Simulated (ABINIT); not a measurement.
# CdS (Greenockite): changed settings of a GW run in ABINIT

What do changed inputs do to GW on CdS (Greenockite)?

Main program and level: ABINIT 10.8.3; PBE and many-body steps on it, plane waves.

## 1. Set-up

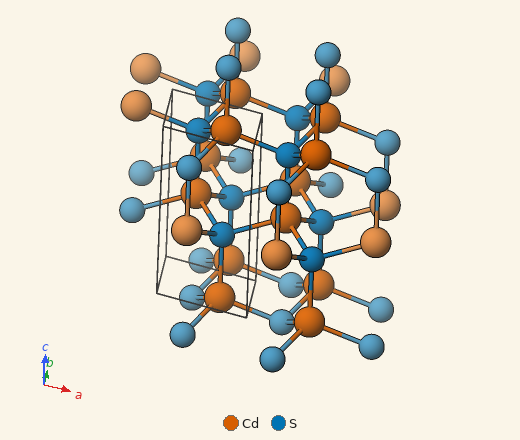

The starting structure, seen slightly off an axis (cadmium orange, sulfur blue). 2×2×1 cells are drawn. Some periodic images of atoms are drawn too.

Coordinates:

```cif
data_structure
_symmetry_space_group_name_H-M 'P 1'
_symmetry_Int_Tables_number 1
_cell_length_a 4.1370
_cell_length_b 4.1370
_cell_length_c 6.7144
_cell_angle_alpha 90.000
_cell_angle_beta 90.000
_cell_angle_gamma 120.000
_cell_volume 99.52
loop_
_atom_site_label
_atom_site_type_symbol
_atom_site_fract_x
_atom_site_fract_y
_atom_site_fract_z
_atom_site_occupancy
Cd1 Cd 0.66667 0.33333 0.00000 1
Cd2 Cd 0.33333 0.66667 0.50000 1
S3 S 0.66667 0.33333 0.37500 1
S4 S 0.33333 0.66667 0.87500 1
```

The cell and positions come from the Crystallography Open Database and are kept as given unless a step says otherwise.

## 2. Screening, 3×3×2 mesh, 120 bands, screening to 108.8 eV

This step: ABINIT 10.8.3; RPA screening on PBE, plane waves, norm-conserving pseudopotentials.

The RPA dielectric matrix is built and inverted for each q.

File run.abi:

```
acell 3*1.0 Angstrom
rprim 
  4.137000000025 -0.000000000006 0.000000000000
  -2.068500000008 3.582747095481 0.000000000000
  0.000000000000 0.000000000000 6.714400000000
ntypat 2
znucl 48 16
natom 4
typat 1 1 2 2
xred 
  0.666666666667 0.333333333333 0.000000000000
  0.333333333333 0.666666666667 0.500000000000
  0.666666666667 0.333333333333 0.375000000000
  0.333333333333 0.666666666667 0.875000000000
pp_dirpath "pseudos"
pseudos "Cd.upf, S.upf"
ecut 47
ngkpt 3 3 2
nshiftk 1
shiftk 0 0 0
kptopt 1
chksymbreak 0
istwfk *1
occopt 1
irdwfk 1
optdriver 3
nband 120
ecuteps 4
inclvkb 2
awtr 1
symchi 1
indata_prefix "in"
outdata_prefix "out"
tmpdata_prefix "tmp"
```

The run is started by

```sh
$ OMP_NUM_THREADS=1 mpirun -n 4 abinit run.abi > log
```

What it wrote:

```text
.Version 10.8.3 of ABINIT. v10.8.2 released Aug 2026.

 Symmetries : space group P6_3 m c (#186); Bravais hP (primitive hexag.)
[... echo of the input left out ...]
== DATASET  1 ==================================================================
-   mpi_nproc: 4, omp_nthreads: 1 (-1 if OMP is not activated)

--- !DatasetInfo
iteration_state: {dtset: 1, }
dimensions: {natom: 4, nkpt: 6, mband: 120, nsppol: 1, nspinor: 1, nspden: 1, mpw: 10374, }
cutoff_energies: {ecut:  47.0, pawecutdg:  -1.0, }
electrons: {nelect:   5.20000000E+01, charge:   0.00000000E+00, occopt:   1.00000000E+00, tsmear:   1.00000000E-02, }

 SCREENING: Calculation of the susceptibility and dielectric matrices

 Based on a program developped by R.W. Godby, V. Olevano, G. Onida, and L. Reining.
 Incorporated in ABINIT by V. Olevano, G.-M. Rignanese, and M. Torrent.
.Using double precision arithmetic ; gwpc =  8

[... cell and pseudopotentials left out ...]
--------------------------------------------------------------------------------

 ==== K-mesh for the wavefunctions ====
 Number of points in the irreducible wedge :     6
[... list of points left out ...]
 Together with 12 symmetry operations and time-reversal symmetry
 yields    18 points in the full Brillouin Zone.

 ==== Q-mesh for the screening function ====
 Number of points in the irreducible wedge :     6
[... list of points left out ...]
 Together with 12 symmetry operations and time-reversal symmetry
 yields    18 points in the full Brillouin Zone.

 setmesh: FFT mesh size selected  =    27x   27x   54
          total number of points  =        39366

 vcoul_init : cutoff-mode = AUXILIARY_FUNCTION
 q-points for optical limit:   1
     1)      0.000010    0.000020    0.000030

- screening: taking advantage of time-reversal symmetry
- Maximum band index for partially occupied states nbvw = 26
- Remaining bands to be divided among processors   nbcw = 94
- Number of bands treated by each node ~23

 Number of electrons calculated from density =   52.0000; Expected =   52.0000
 average of density, n =  0.077428
 r_s =    1.4555
 omega_plasma =   26.8414 [eV]

 calculating chi0 at frequencies [eV] :
  1    0.000000E+00    0.000000E+00
  2    0.000000E+00    2.684136E+01

--------------------------------------------------------------------------------
  q-point number  1        q = ( 0.000000, 0.000000, 0.000000) [r.l.u.]
--------------------------------------------------------------------------------
[... chi0 elements left out ...]
 For q-point:  0.000010 0.000020 0.000030
  dielectric constant =  13.5691
  dielectric constant without local fields =  14.3599

  Average fulfillment of the sum rule on Im[epsilon] for q-point    1 :     49.15  [%]
[... wings left out ...]
  q-point number  2        q = ( 0.333333, 0.000000, 0.000000) [r.l.u.]
--------------------------------------------------------------------------------
[... chi0 elements left out ...]
  Average fulfillment of the sum rule on Im[epsilon] for q-point    2 :     54.13  [%]

 [... 4 further q-points ...]
```

Run time: 40 s. Hardware: 4 MPI ranks of Arm Neoverse V2, shared host; peak memory 1.4 GiB; 2.6 min of CPU time.

This step gave:

```yaml
eps_infinity_with_local_fields_on_this_mesh_along_the_program_s_q_direction: 13.57
the_same_without_local_fields: 14.36
plasma_frequency: 26.84 eV
plane_waves_in_the_screening_matrix: 263
```

Local fields lower ε∞ by 6 %. On a Γ-centred mesh this coarse the value itself is usually too large, while a short band sum pulls it down.

## 3. Base

The self-energy is evaluated for the states that the input lists, and the levels follow from it, in one-shot runs by the linearised quasiparticle equation.

This step: G0W0 on PBE, plane waves, norm-conserving pseudopotentials.

Edit run.abi of step 2 so:

```diff
@@ -25,8 +25,15 @@
 irdwfk 1
-optdriver 3
+optdriver 4
 nband 120
+gwcalctyp 0
+ecutsigx 47
+symsigma 1
+nkptgw 1
+kptgw 
+  0.0000000000 0.0000000000 0.0000000000
+bdgw 
+  25 28
 ecuteps 4
-inclvkb 2
-awtr 1
-symchi 1
+irdscr 1
+ppmodel 1
 indata_prefix "in"
```

What it wrote:

```text
.Version 10.8.3 of ABINIT. v10.8.2 released Aug 2026.

 Symmetries : space group P6_3 m c (#186); Bravais hP (primitive hexag.)
[... echo of the input left out ...]
== DATASET  1 ==================================================================
-   mpi_nproc: 4, omp_nthreads: 1 (-1 if OMP is not activated)

--- !DatasetInfo
iteration_state: {dtset: 1, }
dimensions: {natom: 4, nkpt: 6, mband: 120, nsppol: 1, nspinor: 1, nspden: 1, mpw: 10374, }
cutoff_energies: {ecut:  47.0, pawecutdg:  -1.0, }
electrons: {nelect:   5.20000000E+01, charge:   0.00000000E+00, occopt:   1.00000000E+00, tsmear:   1.00000000E-02, }

 SIGMA: Calculation of the GW corrections

 Based on a program developped by R.W. Godby, V. Olevano, G. Onida, and L. Reining.
 Incorporated in ABINIT by V. Olevano, G.-M. Rignanese, and M. Torrent.
.Using double precision arithmetic ; gwpc =  8

[... cell and pseudopotentials left out ...]
--------------------------------------------------------------------------------

 ==== K-mesh for the wavefunctions ====
 Number of points in the irreducible wedge :     6
[... list of points left out ...]
 Together with 12 symmetry operations and time-reversal symmetry
 yields    18 points in the full Brillouin Zone.

 ==== Q-mesh for screening function ====
 Number of points in the irreducible wedge :     6
[... list of points left out ...]
 Together with 12 symmetry operations and time-reversal symmetry
 yields    18 points in the full Brillouin Zone.

 vcoul_init : cutoff-mode = AUXILIARY_FUNCTION
 q-points for optical limit:   1
     1)      0.000010    0.000020    0.000030
 setmesh: FFT mesh size selected  =    45x   45x   80
          total number of points  =       162000

 Number of electrons calculated from density =   52.0000; Expected =   52.0000
 average of density, n =  0.077428
 r_s =    1.4555
 omega_plasma =   26.8414 [eV]

 === KS Band Gaps ===
  >>>> For spin  1
   Minimum direct gap =   1.1981 [eV], located at k-point      :   0.0000  0.0000  0.0000
   Fundamental gap    =   1.1981 [eV], Top of valence bands at :   0.0000  0.0000  0.0000
                                       Bottom of conduction at :   0.0000  0.0000  0.0000
 SIGMA fundamental parameters:
 PLASMON POLE MODEL  1
 number of plane-waves for SigmaX                10251
 number of plane-waves for SigmaC and W            263
 number of plane-waves for wavefunctions         10251
 number of bands                                   120
 number of independent spin polarizations            1
 number of spinorial components                      1
 number of k-points in IBZ                           6
 number of q-points in IBZ                           6
 number of symmetry operations                      12
 number of k-points in BZ                           18
 number of q-points in BZ                           18
 number of frequencies for dSigma/dE                 9
 frequency step for dSigma/dE [eV]                0.25
 number of omega for Sigma on real axis              0
 max omega for Sigma on real axis  [eV]           0.00
 zcut for avoiding poles [eV]                     0.10

 EPSILON^-1 parameters (SCR file):
 dimension of the eps^-1 matrix on file            263
 dimension of the eps^-1 matrix used               263
 number of plane-waves for wavefunctions         10251
 number of bands                                   120
 number of q-points in IBZ                           6
 number of frequencies                               2
 number of real frequencies                          1
 number of imag frequencies                          1

 matrix elements of self-energy operator (all in [eV])

 Perturbative Calculation

--- !SelfEnergy_ee
iteration_state: {dtset: 1, }
kpoint     : [   0.000,    0.000,    0.000, ]
spin       : 1
KS_gap     :    1.198
QP_gap     :    2.034
Delta_QP_KS:    0.836
data: !SigmaeeData |
     Band     E0 <VxcDFT>   SigX SigC(E0)      Z dSigC/dE  Sig(E)    E-E0       E
       25   4.369 -15.331 -18.293   2.518   0.780  -0.281 -15.677  -0.346   4.023
       26   4.369 -15.331 -18.293   2.518   0.780  -0.281 -15.677  -0.346   4.023
       27   5.567 -10.684  -6.575  -3.507   0.814  -0.229 -10.194   0.490   6.057
       28   7.145 -11.042  -6.562  -3.715   0.816  -0.226 -10.418   0.623   7.768

== END DATASET(S) ==============================================================
================================================================================

 -outvars: echo values of variables after computation  --------
           etotal      0.0000000000E+00
            nband         120
             nkpt           6
          spgroup         186
 [... the other variables as echoed above ...]

 Calculation completed.
```

Wall time 5.2 s (4 MPI ranks); peak memory 1.1 GiB.

This step gave:

```yaml
g0w0_gap_on_the_points_computed: 2.034 eV
starting_gap_on_the_mesh: 1.198 eV
k_of_the_valence_top: 0, 0, 0
k_of_the_conduction_bottom: 0, 0, 0
z_at_the_valence_top: 0.78
z_at_the_conduction_bottom: 0.814
least_direct_g0w0_gap_on_the_computed_points: 2.034 eV
```

The gap on the mesh goes from 1.20 eV to 2.03 eV, a correction of +0.84 eV.

## 4. Scissors in G

Edit run.abi of step 3 so:

```diff
@@ -38,2 +38,3 @@
 ppmodel 1
+mbpt_sciss 1.0 eV
 indata_prefix "in"
```

What it wrote:

```text
.Version 10.8.3 of ABINIT. v10.8.2 released Aug 2026.

 Symmetries : space group P6_3 m c (#186); Bravais hP (primitive hexag.)
[... echo of the input left out ...]
== DATASET  1 ==================================================================
-   mpi_nproc: 4, omp_nthreads: 1 (-1 if OMP is not activated)

--- !DatasetInfo
iteration_state: {dtset: 1, }
dimensions: {natom: 4, nkpt: 6, mband: 120, nsppol: 1, nspinor: 1, nspden: 1, mpw: 10374, }
cutoff_energies: {ecut:  47.0, pawecutdg:  -1.0, }
electrons: {nelect:   5.20000000E+01, charge:   0.00000000E+00, occopt:   1.00000000E+00, tsmear:   1.00000000E-02, }

 SIGMA: Calculation of the GW corrections

 Based on a program developped by R.W. Godby, V. Olevano, G. Onida, and L. Reining.
 Incorporated in ABINIT by V. Olevano, G.-M. Rignanese, and M. Torrent.
.Using double precision arithmetic ; gwpc =  8

[... cell and pseudopotentials left out ...]
--------------------------------------------------------------------------------

 ==== K-mesh for the wavefunctions ====
 Number of points in the irreducible wedge :     6
[... list of points left out ...]
 Together with 12 symmetry operations and time-reversal symmetry
 yields    18 points in the full Brillouin Zone.

 ==== Q-mesh for screening function ====
 Number of points in the irreducible wedge :     6
[... list of points left out ...]
 Together with 12 symmetry operations and time-reversal symmetry
 yields    18 points in the full Brillouin Zone.

 vcoul_init : cutoff-mode = AUXILIARY_FUNCTION
 q-points for optical limit:   1
     1)      0.000010    0.000020    0.000030
 setmesh: FFT mesh size selected  =    45x   45x   80
          total number of points  =       162000

 Number of electrons calculated from density =   52.0000; Expected =   52.0000
[...]
number of q-points in IBZ                           6
 number of symmetry operations                      12
 number of k-points in BZ                           18
 number of q-points in BZ                           18
 number of frequencies for dSigma/dE                 9
 frequency step for dSigma/dE [eV]                0.25
 number of omega for Sigma on real axis              0
 max omega for Sigma on real axis  [eV]           0.00
 zcut for avoiding poles [eV]                     0.10
 scissor energy [eV]                              1.00

 EPSILON^-1 parameters (SCR file):
 dimension of the eps^-1 matrix on file            263
 dimension of the eps^-1 matrix used               263
 number of plane-waves for wavefunctions         10251
 number of bands                                   120
 number of q-points in IBZ                           6
 number of frequencies                               2
 number of real frequencies                          1
 number of imag frequencies                          1

 matrix elements of self-energy operator (all in [eV])

 Perturbative Calculation

--- !SelfEnergy_ee
iteration_state: {dtset: 1, }
kpoint     : [   0.000,    0.000,    0.000, ]
spin       : 1
KS_gap     :    1.198
QP_gap     :    2.142
Delta_QP_KS:    0.944
data: !SigmaeeData |
     Band     E0 <VxcDFT>   SigX SigC(E0)      Z dSigC/dE  Sig(E)    E-E0       E
       25   4.369 -15.331 -18.293   2.579   0.783  -0.278 -15.631  -0.299   4.070
       26   4.369 -15.331 -18.293   2.579   0.783  -0.278 -15.631  -0.299   4.070
       27   5.567 -10.684  -6.575  -3.544   0.815  -0.226 -10.039   0.645   6.212
       28   7.145 -11.042  -6.562  -3.748   0.817  -0.224 -10.261   0.781   7.926

== END DATASET(S) ==============================================================
================================================================================

 -outvars: echo values of variables after computation  --------
           etotal      0.0000000000E+00
            nband         120
             nkpt           6
          spgroup         186
 [... the other variables as echoed above ...]

 Calculation completed.
```

It took 5.2 s on 4 MPI ranks; peak memory 1.1 GiB; 20 s of CPU time.

Numbers from this step:

```
G0W0 gap on the points computed              : 2.142 eV
starting gap on the mesh                     : 1.198 eV
k of the valence top                         : 0, 0, 0
k of the conduction bottom                   : 0, 0, 0
Z at the valence top                         : 0.783
Z at the conduction bottom                   : 0.815
least direct G0W0 gap on the computed points : 2.142 eV
```

## 5. No symmetry in the self-energy

Edit run.abi of step 4 so:

```diff
@@ -29,3 +29,3 @@
 ecutsigx 47
-symsigma 1
+symsigma 0
 nkptgw 1
@@ -38,3 +38,2 @@
 ppmodel 1
-mbpt_sciss 1.0 eV
 indata_prefix "in"
```

What it wrote:

```text
.Version 10.8.3 of ABINIT. v10.8.2 released Aug 2026.

 Symmetries : space group P6_3 m c (#186); Bravais hP (primitive hexag.)
[... echo of the input left out ...]
== DATASET  1 ==================================================================
-   mpi_nproc: 4, omp_nthreads: 1 (-1 if OMP is not activated)

--- !DatasetInfo
iteration_state: {dtset: 1, }
dimensions: {natom: 4, nkpt: 6, mband: 120, nsppol: 1, nspinor: 1, nspden: 1, mpw: 10374, }
cutoff_energies: {ecut:  47.0, pawecutdg:  -1.0, }
[...]
26   4.369 -15.331 -18.293   2.518   0.780  -0.281 -15.677  -0.346   4.023
       27   5.567 -10.684  -6.575  -3.507   0.814  -0.229 -10.194   0.490   6.057
       28   7.145 -11.042  -6.562  -3.715   0.816  -0.226 -10.418   0.623   7.768

== END DATASET(S) ==============================================================
================================================================================

 -outvars: echo values of variables after computation  --------
           etotal      0.0000000000E+00
            nband         120
             nkpt           6
          spgroup         186
 [... the other variables as echoed above ...]

 Calculation completed.
```

It took 9.8 s on 4 MPI ranks; peak memory 1.1 GiB.

Numbers from this step:

```yaml
g0w0_gap_on_the_points_computed: 2.033 eV
starting_gap_on_the_mesh: 1.198 eV
k_of_the_valence_top: 0, 0, 0
k_of_the_conduction_bottom: 0, 0, 0
least_direct_g0w0_gap_on_the_computed_points: 2.033 eV
```

Against G0W0 in ABINIT (3×3×2 mesh, 120 bands, screening to 108.8 eV, Godby-Needs plasmon pole), the gap moves by −0.001 eV.

## 6. Broadening of the poles

Edit run.abi of step 5 so:

```diff
@@ -29,3 +29,3 @@
 ecutsigx 47
-symsigma 0
+symsigma 1
 nkptgw 1
@@ -38,2 +38,3 @@
 ppmodel 1
+zcut 0.01 eV
 indata_prefix "in"
```

What it wrote:

```text
.Version 10.8.3 of ABINIT. v10.8.2 released Aug 2026.

 Symmetries : space group P6_3 m c (#186); Bravais hP (primitive hexag.)
[... echo of the input left out ...]
== DATASET  1 ==================================================================
-   mpi_nproc: 4, omp_nthreads: 1 (-1 if OMP is not activated)

--- !DatasetInfo
iteration_state: {dtset: 1, }
dimensions: {natom: 4, nkpt: 6, mband: 120, nsppol: 1, nspinor: 1, nspden: 1, mpw: 10374, }
cutoff_energies: {ecut:  47.0, pawecutdg:  -1.0, }
[...]
26   4.369 -15.331 -18.293   2.518   0.780  -0.281 -15.677  -0.346   4.023
       27   5.567 -10.684  -6.575  -3.507   0.814  -0.229 -10.194   0.490   6.057
       28   7.145 -11.042  -6.562  -3.715   0.816  -0.226 -10.418   0.623   7.768

== END DATASET(S) ==============================================================
================================================================================

 -outvars: echo values of variables after computation  --------
           etotal      0.0000000000E+00
            nband         120
             nkpt           6
          spgroup         186
 [... the other variables as echoed above ...]

 Calculation completed.
```

Wall time 5.2 s (4 MPI ranks); peak memory 1.1 GiB.

Numbers from this step:

* G0W0 gap on the points computed: 2.034 eV
* starting gap on the mesh: 1.198 eV
* k of the valence top: 0, 0, 0
* k of the conduction bottom: 0, 0, 0
* least direct G0W0 gap on the computed points: 2.034 eV

Against G0W0 in ABINIT (3×3×2 mesh, 120 bands, screening to 108.8 eV, Godby-Needs plasmon pole), the gap moves by +0.000 eV.

[end of part 1 of 2]

[Paths, hosts, dates, memory and timing lines, banners, echoed tables and standing remarks are left out of the program output.]

[Logs are printed without paths, hosts, clocks, repeated set-up lines and the standing remarks that a program may print on its own settings, such as how far it seeks lower states.]

[Runs of the session that timed out or met a known fault of the program may be left out.]

[Hosts, paths, dates, database ids (printed as entryN), source tags and the programs' standing remarks are cut or masked in the printed files.]

[G0W0 gaps are taken among the corrected bands and points alone; a level outside them can change the order at an edge.]

[Where the unnamed code stands beside ABINIT at settings called matched, ABINIT's density can come from a denser mesh and the files from another edition; pairs whose starting gaps differed by over 0.03 eV were left out, so agreement reads better than it is.]
